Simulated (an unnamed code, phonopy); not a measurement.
## MgO (Periclase): free energy at 0 K against volume, fitted and tested on a withheld row

The database entry behind the starting cell differs from later determinations by our own check (about 0.1 % long), so it need not match the best structure at ambient conditions.

System: MgO (Periclase), 1 Mg and 1 O in the cell, space group Fm-3m. From the study “Quasi-harmonic thermodynamics of MgO (Periclase, Fm-3m)”.

Method: DFT PBEsol, scalar-relativistic, plane waves, PAW (unnamed code).

The table, with one value held back:

| volume (Å³/atom) | free energy at 0 K (meV/atom) |
| --- | --- |
| 9.3594 | 4.27 |
| 9.5005 | ? |
| 9.6613 | 5.41 |
| 9.8159 | 9.28 |
| 9.9729 | 15.26 |
| 10.133 | 23.27 |

**Question.** Choose a law, fit it, and give the withheld free energy at 0 K (volume = 9.5005 Å³/atom).

**Law.** Energy against volume follows the Birch–Murnaghan form, which is a polynomial in the Eulerian strain: second order (which fixes B′ at 4), a parabola in t = (V/9.8159)^(−2/3) − 1. In symbols, E = c0 + c1 t + c2 t², with free energy at 0 K in meV/atom.

**Fit.** Least squares on 5 rows gives c0 = 9.2822, c1 = -465.613 and c2 = 9615.27.

| volume (Å³/atom) | t | computed | fit | computed − fit |
| --- | --- | --- | --- | --- |
| 9.3594 | 0.032258 | 4.27 | 4.268 | 0.002 |
| 9.6613 | 0.01064 | 5.41 | 5.417 | -0.007 |
| 9.8159 | 0 | 9.28 | 9.282 | -0.002 |
| 9.9729 | -0.010523 | 15.26 | 15.246 | 0.014 |
| 10.133 | -0.020973 | 23.27 | 23.277 | -0.007 |

The slope vanishes at t = 0.02421, so the minimum lies at V = 9.8159 × (1 + t)^(−3/2) = 9.47 Å³/atom. There B = V d²E/dV² = (4/9)(1 + t)² (d²E/dt²) / V = 152 GPa.

**Prediction.** At volume = 9.5005 Å³/atom, t = 0.022011, so the law predicts 3.692 meV/atom. The computed value is 3.68 meV/atom, 0.012 below the prediction. The row lies between fitted rows, so this is an interpolation. The miss is 1.6 times the rms residual of the fit, 0.008.

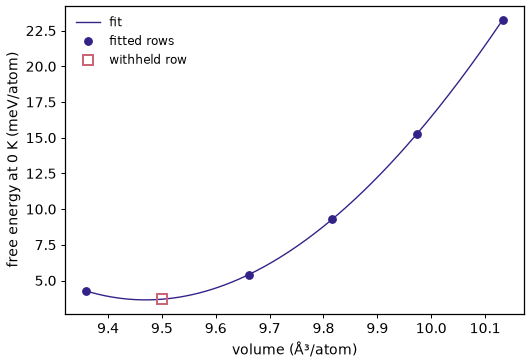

The rows, the fitted law and the withheld row.

Wall times in the study that this comes from, which may hold more runs than are used here (unnamed code, PBEsol, MgO, 2 atoms), all on 8 threads of Arm Neoverse V2, shared host:

| run | k-mesh | cutoff | q-mesh | wall time |
| --- | --- | --- | --- | --- |
| SCF | 8×8×8 | 420 eV | – | 0.31 s |
| cell relaxation | 10×10×10 | 420 eV | – | 1.1 s |
| cell relaxation | 12×12×12 | 420 eV | – | 0.85 s |
| cell relaxation | 12×12×12 | 550 eV | – | 1.2 s |
| DFPT phonons and thermal expansion | 12×12×12 | 550 eV | 4×4×4 | 5.7 min |
| DFPT phonons and thermal expansion | 20×20×20 | 487.2 eV | 4×4×4 | 24 min |
| DFPT phonons and thermal expansion | 12×12×12 | 487.2 eV | 6×6×6 | 17 min |

[Hosts, paths, dates, database ids (printed as entryN), source tags and the programs' standing remarks are cut or masked in the printed files.]

[A step with changed settings may run another functional than the one named; its input shows which.]
